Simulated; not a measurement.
# CdS (F-43m): P_S, q = −1

One charge state (−1) of a substitutional impurity in CdS (F-43m), run in a cell of 54 host atoms with 1 S taken out and 1 P put in.

Calculated with an electronic-structure code; plane-wave PAW DFT, r2SCAN; relaxation and single points of a defect supercell at fixed charge in a uniform background.

### 1. The starting structure

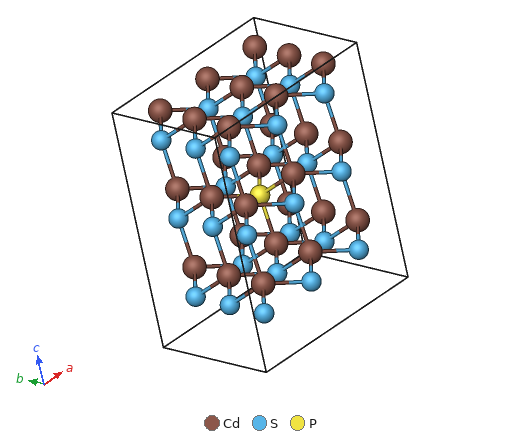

The cell as given, slightly off an axis (cadmium brown, sulfur blue, phosphorus yellow).

The cell holds 54 atoms: 27 Cd, 26 S and 1 P. Cell: a = 12.471 Å, b = 12.471 Å, c = 12.471 Å, α = 60.0°, β = 60.0°, γ = 60.0°. It derives from CdS (space group F-43m). Nearest the centre at fractional (0.250, 0.583, 0.583): P10 at 0.00 Å, Cd17 at 2.55 Å, Cd29 at 2.55 Å, Cd33 at 2.55 Å, Cd35 at 2.55 Å, S26 at 4.16 Å, S12 at 4.16 Å, S8 at 4.16 Å. The cell carries charge −1.

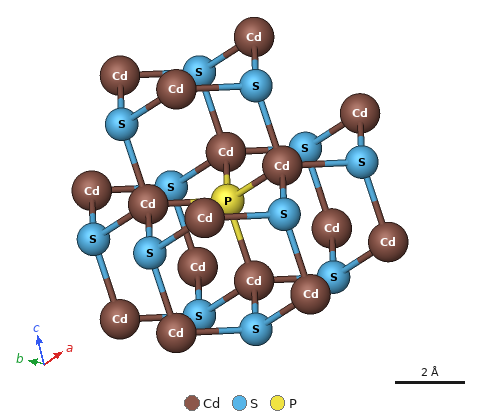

The atoms within 5 Å of the centre.

Coordinates:

```xyz
54
Lattice="0.0000 8.8180 8.8180 8.8180 0.0000 8.8180 8.8180 8.8180 0.0000" Properties=species:S:1:pos:R:3 pbc="T T T"
Cd    0.0000    0.0000    0.0000
S     4.4090    4.4090    4.4090
Cd    2.9393    2.9393    0.0000
S     7.3484    7.3484    4.4090
Cd    5.8787    5.8787    0.0000
S    10.2877   10.2877    4.4090
Cd    2.9393    0.0000    2.9393
S     7.3484    4.4090    7.3484
Cd    5.8787    2.9393    2.9393
P    10.2877    7.3484    7.3484
Cd    8.8180    5.8787    2.9393
S    13.2270   10.2877    7.3484
Cd    5.8787    0.0000    5.8787
S    10.2877    4.4090   10.2877
Cd    8.8180    2.9393    5.8787
S    13.2270    7.3484   10.2877
Cd   11.7574    5.8787    5.8787
S    16.1664   10.2877   10.2877
Cd    0.0000    2.9393    2.9393
S     4.4090    7.3484    7.3484
Cd    2.9393    5.8787    2.9393
S     7.3484   10.2877    7.3484
Cd    5.8787    8.8180    2.9393
S    10.2877   13.2270    7.3484
Cd    2.9393    2.9393    5.8787
S     7.3484    7.3484   10.2877
Cd    5.8787    5.8787    5.8787
S    10.2877   10.2877   10.2877
Cd    8.8180    8.8180    5.8787
S    13.2270   13.2270   10.2877
Cd    5.8787    2.9393    8.8180
S    10.2877    7.3484   13.2270
Cd    8.8180    5.8787    8.8180
S    13.2270   10.2877   13.2270
Cd   11.7574    8.8180    8.8180
S    16.1664   13.2270   13.2270
Cd    0.0000    5.8787    5.8787
S     4.4090   10.2877   10.2877
Cd    2.9393    8.8180    5.8787
S     7.3484   13.2270   10.2877
Cd    5.8787   11.7574    5.8787
S    10.2877   16.1664   10.2877
Cd    2.9393    5.8787    8.8180
S     7.3484   10.2877   13.2270
Cd    5.8787    8.8180    8.8180
S    10.2877   13.2270   13.2270
Cd    8.8180   11.7574    8.8180
S    13.2270   16.1664   13.2270
Cd    5.8787    5.8787   11.7574
S    10.2877   10.2877   16.1664
Cd    8.8180    8.8180   11.7574
S    13.2270   13.2270   16.1664
Cd   11.7574   11.7574   11.7574
S    16.1664   16.1664   16.1664
```

The host's dielectric constants go in as inputs: 6.49 for the electrons alone, 10.34 with the ions, computed on the host (DFPT, PBEsol, on the r2SCAN cell), and a cell off the functional's own equilibrium shifts the ionic part.

The cell's shortest repeat is 12.5 Å.

### 2. Relaxation, r2SCAN

Each atom starts 0.05 Å or so off its site in a random direction: a symmetric start keeps its symmetry, and would miss off-centre moves and Jahn–Teller distortions. Forces are taken at one point at (¼, ¼, ¼). The cell holds 1 electron more than the neutral one, with a uniform background that keeps it neutral on the whole.

qm1.relax/input.yaml reads:

```yaml
crystal:
  lattice:
    - [0.0, 2.93934313, 2.93934313]
    - [2.93934313, 0.0, 2.93934313]
    - [2.93934313, 2.93934313, 0.0]
  atoms:
    - { symbol: Cd, position: [0.0, 0.0, 0.0] }
    - { symbol: S, position: [0.75, 0.75, 0.75] }
  supercell: [3, 3, 3]
  defects: [{ substitution: { at: 9, symbol: P } }]
total_charge: -1
basis:
  ecutwfc: 500
  xc_grid: 2
hamiltonian:
  xc: r2scan
  pseudopotentials: { kind: paw, paw: { folder: soft_1 } }
kpoints:
  mp_grid: { grid: [1, 1, 1], shift: [0.25, 0.25, 0.25] }
scf:
  occupations: { method: fixed }
  max_iter: 100
output:
  forces: true
  charged_corrections: { epsilon: 6.49, static_epsilon: 10.34 }
relax:
  f_tol: 0.02
  max_steps: 80
  random_displacement: { amplitude: 0.05, seed: 1785 }
checkpoint:
  write: "../qm1.relax.run"
  compress: false
  write_wavefunctions: true
  write_every: 100000
```

Started as:

```sh
$ dft run input.yaml --threads 4 --pin off --max-ram 15073MiB --backend cpu --events-out ev --progress --plain --runs-dir out
```

Numbers of over 12 decimals in the logs are rounded to 6 here.

The program printed:

```text
[... repeated set-up lines and file paths are left out, and long positions are rounded to six places ...]
Engine: dft, aarch64-unknown-linux-gnu
Pseudopotentials: kind: paw
Pseudopotential: Cd, paw, valence charge 20, recommended cutoff 500 eV (meta_gga), soft_1/Cd.paw
Pseudopotential: S, paw, valence charge 6, recommended cutoff 500 eV (meta_gga), soft_1/S.paw
Pseudopotential: P, paw, valence charge 5, recommended cutoff 500 eV (meta_gga), soft_1/P.paw
Functional definition: r2SCAN
  parameter k0 = 0.174
  parameter k1 = 0.065
  parameter a1 = 4.9479
  exchange = r2scan_x(k0 = k0, k1 = k1, a1 = a1)
  correlation = r2scan_c
Crystal: 54 atoms, lattice volume = 1371.338 Å³
Basis set: ecut = 500 eV, 34717 PW (Γ), exchange–correlation on 192×192×192 points (8 copies of the dense FFT grid, shifted against one another)
Bands: 422, of which v1, the nominal top of the filled ones, is band 351 counted from 1 (350 counted from 0)
Symmetry: 1 space group operations
k-points: 1
Non-local potential: Cd, projectors of the file, l = 0: 3, l = 1: 2, l = 2: 2, l = 3: 1
Non-local potential: S, projectors of the file, l = 0: 2, l = 1: 2, l = 2: 1
Non-local potential: P, projectors of the file, l = 0: 2, l = 1: 2, l = 2: 1
PAW form: soft (Blöchl's): semilocal exchange-correlation on the pseudo side does not see the compensation charge
PAW frozen core: Cd, regenerated for the run's functional (the file was generated under x = pbe(κ = 0.804, μ = 0.219515), c = pbe(β = 0.066725))
PAW frozen core: S, regenerated for the run's functional (the file was generated under x = pbe(κ = 0.804, μ = 0.219515), c = pbe(β = 0.066725))
PAW frozen core: P, regenerated for the run's functional (the file was generated under x = pbe(κ = 0.804, μ = 0.219515), c = pbe(β = 0.066725))
PAW one-centre angular grid: Cd, 590 points (default); XC on 160 Gauss nodes
PAW one-centre angular grid: S, 302 points (default); XC on 160 Gauss nodes
PAW one-centre angular grid: P, 302 points (default); XC on 160 Gauss nodes
Initial density: superposition of atomic densities (chi_scale 0.1, normalization cell, long waves kept (reshape's long-wave potential 0.12 eV rms))
Initial wavefunctions: pseudopotential atomic-orbital guess
Functional: x = r2scan, c = r2scan; τ floored in thin density (d = 2e-4 eV/Å³)
iter 1 solved again at ethr=2.19e-3 eV; its pass at ethr=3.10e-3 eV (dr2=1.54e1 eV) is discarded
SCF iter   1: F=—  HF=-247585.453601 eV  |F-HF|=—  |Δ(HF+E_count)|=         —  Δρ=2.95e-2  dr2=1.54e1  dr2_τ=5.89e-1  ethr=2.19e-3  ⟨swp⟩=1.0  Hψ=1684  notcnv=0  defer=62
preconditioner: auto → Resta (q_TF=auto, 2.440 Å⁻¹)  ε∞=4.3  [insulator: Δε(μ)=2.089 eV  Ē_g=12.159 eV  n_scr=330 (ndim 8)  ℏωp=22.1 eV  f_vac=0.076  ε∞_Penn≈4.3]
SCF iter   2: F=—  HF=-247584.336592 eV  |F-HF|=—  |Δ(HF+E_count)|=    1.12e0  Δρ=1.62e-2  dr2=4.15e0  dr2_τ=2.00e-1  ethr=2.19e-3  ⟨swp⟩=2.0  Hψ=586  notcnv=0  defer=65
SCF iter   3: F=—  HF=-247584.601164 eV  |F-HF|=—  |Δ(HF+E_count)|=   2.65e-1  Δρ=4.27e-3  dr2=2.45e-1  dr2_τ=6.55e-3  ethr=5.92e-4  ⟨swp⟩=2.0  Hψ=687  notcnv=0  defer=69
SCF iter   4: F=—  HF=-247584.622025 eV  |F-HF|=—  |Δ(HF+E_count)|=   2.09e-2  Δρ=1.40e-3  dr2=2.71e-2  dr2_τ=1.86e-3  ethr=3.48e-5  ⟨swp⟩=3.0  Hψ=712  notcnv=0  defer=69
SCF iter   5: F=—  HF=-247584.622823 eV  |F-HF|=—  |Δ(HF+E_count)|=   7.98e-4  Δρ=3.79e-4  dr2=2.49e-3  dr2_τ=1.05e-4  ethr=3.86e-6  ⟨swp⟩=2.0  Hψ=672  notcnv=0  defer=69
SCF iter   6: F=—  HF=-247584.623646 eV  |F-HF|=—  |Δ(HF+E_count)|=   8.23e-4  Δρ=8.49e-5  dr2=1.34e-4  dr2_τ=7.94e-6  ethr=3.55e-7  ⟨swp⟩=2.0  Hψ=580  notcnv=0  defer=69
SCF iter   7: F=—  HF=-247584.623700 eV  |F-HF|=—  |Δ(HF+E_count)|=   5.46e-5  Δρ=2.77e-5  dr2=1.21e-5  dr2_τ=1.14e-6  ethr=1.91e-8  ⟨swp⟩=3.0  Hψ=688  notcnv=0  defer=69
SCF iter   8: F=-247584.623703 eV  HF=-247584.623703 eV  |F-HF|=3.26e-7  |Δ(HF+E_count)|=   2.96e-6  Δρ=1.05e-5  dr2=1.36e-6  dr2_τ=7.19e-8  ethr=1.42e-9  ⟨swp⟩=5.0  Hψ=1344  notcnv=0
SCF 1 converged in 8 iterations: F = -247584.623703 eV  dr2 = 1.36e-6
  greatest PAW one-centre occupation: 1.002 electrons in one spin orbital (limit 2), on the Cd atom at site 32 (counted from 0), in its partial waves of l = 0
relax step   1: F+E_penalty+E_count = -247584.62370310 eV  Δ(F+E_penalty+E_count) = +0.000e0 eV  max|allowed force component| = 9.400e-1 eV/Å  Δτ_max = 0.0000 Å  (8 SCF iters, dr2 threshold 1.00e-5 eV, accepted)
[... the SCF cycles and remarks between the steps are left out from here to the last step ...]
relax step   2: F+E_penalty+E_count = -247585.22831693 eV  Δ(F+E_penalty+E_count) = -6.046e-1 eV  max|allowed force component| = 4.893e-1 eV/Å  Δτ_max = 0.1706 Å  (6 SCF iters, dr2 threshold 5.52e-5 eV, accepted)
relax step   3: F+E_penalty+E_count = -247585.29737977 eV  Δ(F+E_penalty+E_count) = -6.906e-2 eV  max|allowed force component| = 1.894e-2 eV/Å  Δτ_max = 0.0463 Å  (6 SCF iters, dr2 threshold 1.50e-5 eV, accepted)
iter 1 solved again at ethr=4.99e-10 eV; its pass at ethr=3.10e-3 eV (dr2=3.50e-6 eV) is discarded
SCF iter   1: F=—  HF=-247585.297382 eV  |F-HF|=—  |Δ(HF+E_count)|=         —  Δρ=1.63e-5  dr2=3.48e-6  dr2_τ=1.83e-7  ethr=4.99e-10  ⟨swp⟩=1.0  Hψ=1099  notcnv=0  defer=69
SCF iter   2: F=—  HF=-247585.297381 eV  |F-HF|=—  |Δ(HF+E_count)|=   5.93e-7  Δρ=5.61e-6  dr2=7.70e-7  dr2_τ=3.21e-8  ethr=4.96e-10  ⟨swp⟩=2.0  Hψ=645  notcnv=0  defer=69
SCF iter   3: F=—  HF=-247585.297381 eV  |F-HF|=—  |Δ(HF+E_count)|=   2.25e-7  Δρ=3.01e-6  dr2=2.46e-7  dr2_τ=3.31e-9  ethr=1.10e-10  ⟨swp⟩=2.0  Hψ=434  notcnv=0  defer=69
SCF iter   4: F=-247585.297381 eV  HF=-247585.297381 eV  |F-HF|=3.49e-10  |Δ(HF+E_count)|=   1.16e-7  Δρ=5.57e-7  dr2=4.90e-9  dr2_τ=3.72e-10  ethr=1.42e-11  ⟨swp⟩=4.0  Hψ=1341  notcnv=0
SCF 4 converged in 4 iterations: F = -247585.297381 eV  dr2 = 4.90e-9
relax step   4: F+E_penalty+E_count = -247585.29738134 eV  Δ(F+E_penalty+E_count) = -1.573e-6 eV  max|allowed force component| = 1.887e-2 eV/Å  Δτ_max = 0.0000 Å  (4 SCF iters, accepted)
NSCF: frozen V_eff on 1 k-points
the band table was solved once a step of the walk had ended and its energy, with any forces and stress, was formed, with the checks that follow a solve (1734 applications of the Hamiltonian). They found nothing against the state; [...]
iter 1 solved again at ethr=1.00e-12 eV; its pass at ethr=3.10e-3 eV (dr2=5.54e-9 eV) is discarded
SCF iter   1: F=—  HF=-247585.297381 eV  |F-HF|=—  |Δ(HF+E_count)|=         —  Δρ=5.57e-7  dr2=4.90e-9  dr2_τ=3.72e-10  ethr=1.00e-12  ⟨swp⟩=2.0  Hψ=1524  notcnv=0
SCF iter   2: F=-247585.297381 eV  HF=-247585.297381 eV  |F-HF|=2.04e-10  |Δ(HF+E_count)|=    0.00e0  Δρ=3.07e-7  dr2=1.96e-9  dr2_τ=5.23e-11  ethr=1.00e-12  ⟨swp⟩=2.0  Hψ=777  notcnv=0
SCF 5 converged in 2 iterations: F = -247585.297381 eV  dr2 = 1.96e-9
NSCF: frozen V_eff on 1 k-points
the band table was solved once a step of the walk had ended and its energy, with any forces and stress, was formed, with the checks that follow a solve (1185 applications of the Hamiltonian). They found nothing against the state; [...]
SCF converged after 2 iterations
Free energy (F): -247585.297381 eV
Harris-Foulkes:  -247585.297381 eV  (|F-HF|=2.04e-10)
Internal energy: -247585.297381 eV  (E = F + TS)
E sigma→0 (E₀):  -247585.297381 eV
Fermi energy:    6.768225 eV
--- Per-component energies (eV) ---
  E_band       = -14581.186333
  E_kinetic    = 14716.906797
  E_local      = -110057.577050  (includes V_loc(G=0)·N_el)
  E_nonlocal   = 4205.370793
  E_hartree    = 50097.058537
  E_xc         = -6270.350567
  E_vxc        = -8239.945479  (∫ρ·V_xc dr)
  E_paw        = -127899.885365  (= ΣΔE_a)
  E_vpaw       = -15914.590271  (= ΣTr[D̂ρ^β])
  E_aug_tail   = 0.000392  (compensation charges beyond the density's cutoff)
  E_vtau       = 514.532442  (kinetic-family band-sum trace: ∫τ·v_τ [+ j·A + Jᵃ·Aᵃ] dr)
  E_ewald      = -72358.627494
  E_core_change = -18.193425  (= ΣΔE_core)
  E_smearing   = -0.000000  (= −TS)
  E_closure    = 0.000000  (closes the sum)
  E_deformation_potential = -12.492000  (in the stress; not in F)
  Σ components = -247585.297381   (vs F -247585.297381, Δ=0.00e0)
--- Forces (eV/Å), atoms counted from 1 ---
  atom   1  Cd    -0.00254698     0.01759958     0.00937927
  atom   2  S     -0.00823253    -0.00703556    -0.00344808
  [... 7 atoms left out ...]
  atom  10  P      0.00618379    -0.00837704    -0.00241151
  [... 1 atom left out ...]
  atom  12  S     -0.00533327     0.00469271    -0.01267453
  [... 3 atoms left out ...]
  atom  16  S      0.00808008    -0.00193702     0.01097667
  atom  17  Cd    -0.00746619     0.01095106    -0.00067180
  [... 11 atoms left out ...]
  atom  29  Cd     0.00522163     0.00701760     0.00916757
  [... 3 atoms left out ...]
  atom  33  Cd     0.00071278     0.00666523    -0.00240859
  [... 1 atom left out ...]
  atom  35  Cd    -0.00566608     0.00565515    -0.00473517
  [... 10 atoms left out ...]
  atom  46  S     -0.00164887    -0.00068655    -0.00306089
  [... 1 atom left out ...]
  atom  48  S     -0.00568669    -0.01879438    -0.01288383
  [... 3 atoms left out ...]
  atom  52  S      0.00884510    -0.00475637    -0.00346391
  [... 2 atoms left out ...]
  max |Σ_I F_I| component: 3.17e-3 eV/Å
--- Charged-cell corrections in eV (Makov–Payne, q = -1.000 e, ε = 10.340) ---
  F (periodic)     = -247585.297381  (uncorrected; the corrections below are reported, never added to it)
  E_corr1          = +0.181020  (monopole, q²α_M/2εL)
  F Makov-Payne    = -247585.116362  (F + E_corr1; no measured alignment; for a localised charge, not one spread in a band: unchecked)
  no potential alignment in this run, which stands beside a crystal: run the host's input off dft write-host-input, and read the two finished runs by dft place-levels (neither reads a slab, a wire or a sheet, whose cell leaves a vacuum)
--- Band table (eV) ---
  k-point 0: bands = ["-97.8326", "-97.8319", "-97.8306", "-97.8302", [... 414 left out ...] "13.9094", "13.9826", "14.0890", "14.0908"]
--- Relaxed structure (4 steps of the walk, 4 accepted, 0 SCFs on fresh bases) ---
  F+E_penalty+E_count = -247585.29738134 eV   max|allowed force component| = 1.887e-2 eV/Å
  atoms:
    - { symbol: Cd, position: [-0.000967, 0.000229, -0.000502] }
    - { symbol: S, position: [0.249663, 0.250771, 0.250617] }
    [... 7 atoms left out ...]
    - { symbol: P, position: [0.249358, 0.582589, 0.583214] }
    [... 1 atom left out ...]
    - { symbol: S, position: [0.250193, 0.584351, 0.917179] }
    [... 3 atoms left out ...]
    - { symbol: S, position: [0.249564, 0.917377, 0.583722] }
    - { symbol: Cd, position: [0.007680, 0.664166, 0.663541] }
    [... 11 atoms left out ...]
    - { symbol: Cd, position: [0.330053, 0.341019, 0.663977] }
    [... 3 atoms left out ...]
    - { symbol: Cd, position: [0.329993, 0.663953, 0.341638] }
    [... 1 atom left out ...]
    - { symbol: Cd, position: [0.329331, 0.663668, 0.663249] }
    [... 10 atoms left out ...]
    - { symbol: S, position: [0.914423, 0.584336, 0.584128] }
    [... 1 atom left out ...]
    - { symbol: S, position: [0.914777, 0.583794, 0.918090] }
    [... 3 atoms left out ...]
    - { symbol: S, position: [0.914071, 0.918163, 0.583720] }
    [... 2 atoms left out ...]
```

It took 3 min on 4 threads of Arm Neoverse V2, shared host; peak memory 4.5 GiB.

The steps of the relaxation:

| step | energy less that of the first step (eV) | largest force component (eV/Å) |
| --- | --- | --- |
| 1 | 0.0000 | 0.9400 |
| 2 | -0.6046 | 0.4893 |
| 3 | -0.6737 | 0.0189 |
| 4 | -0.6737 | 0.0189 |

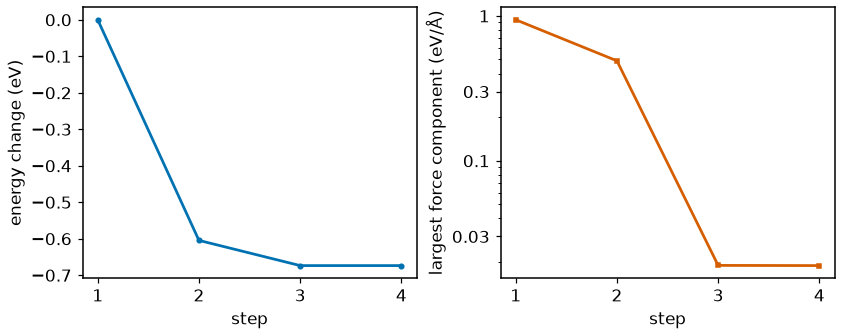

Energy and largest force along the relaxation.

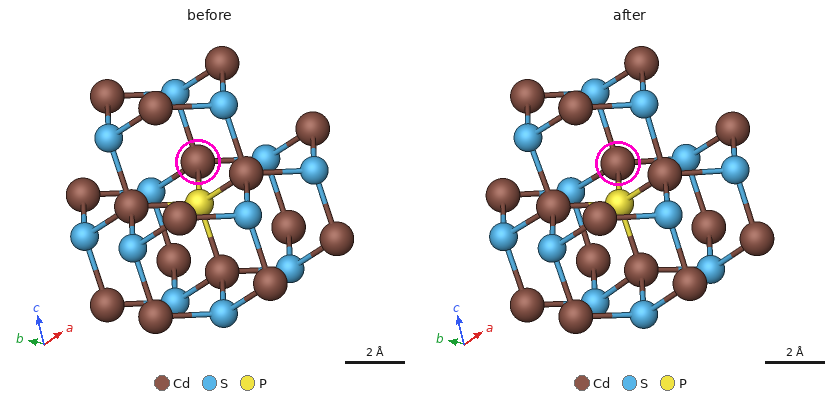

Before and after: the atoms that start within 5 Å of the centre. Cd35, which moves most, is ringed if it is among them.

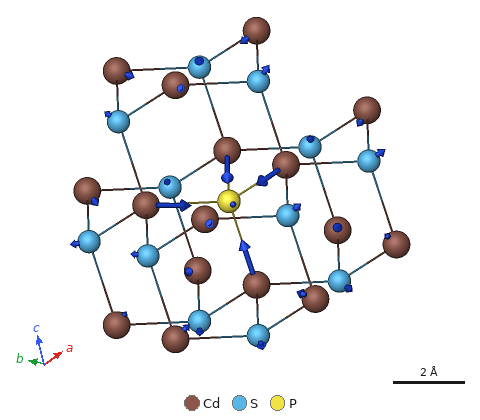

Displacements in the relaxation from the typed sites near the centre, exaggerated, the mean shift taken out; the longest in the cell stands for 0.10 Å.

The atoms that moved most (Å, from the sites as typed, ahead of the random displacement, the mean shift of all atoms taken out):

| atom | dx | dy | dz | length |
| --- | --- | --- | --- | --- |
| Cd35 | -0.057 | -0.061 | -0.057 | 0.101 |
| Cd17 | -0.050 | 0.045 | 0.051 | 0.084 |
| Cd33 | 0.048 | 0.049 | -0.048 | 0.084 |
| Cd29 | 0.043 | -0.048 | 0.044 | 0.078 |
| S22 | -0.012 | 0.022 | -0.005 | 0.026 |
| S6 | -0.004 | 0.022 | -0.010 | 0.025 |
| Cd27 | 0.024 | -0.003 | 0.002 | 0.025 |
| S8 | -0.006 | -0.009 | 0.022 | 0.024 |

The largest force component ends at 0.0189 eV/Å, within the tolerance of 0.02 eV/Å. The energy fell by 0.67 eV, counted from the randomly displaced start.

Neighbours of P10 at the end:

| atom | distance (Å) |
| --- | --- |
| Cd35 | 2.455 |
| Cd29 | 2.460 |
| Cd33 | 2.460 |
| Cd17 | 2.461 |
| S4 | 4.159 |
| S8 | 4.160 |
| S46 | 4.160 |
| S48 | 4.174 |
| S6 | 4.176 |
| S22 | 4.176 |
| S26 | 4.177 |
| S28 | 4.177 |
| S16 | 4.179 |
| S14 | 4.180 |
| S12 | 4.181 |
| S52 | 4.183 |

[end of part 1 of 2]

[Logs are printed without paths, hosts, clocks, repeated set-up lines and the standing remarks that a program may print on its own settings, such as how far it seeks lower states.]

[Hosts, paths, dates, database ids (printed as entryN), source tags and the programs' standing remarks are cut or masked in the printed files.]

[A defect's name tells the site on which it was built; relaxed atoms can leave that site.]

[For some hosts the program warned that the k-mesh of the response run may be too coarse for force constants and the static dielectric constant; such warnings are not shown here.]
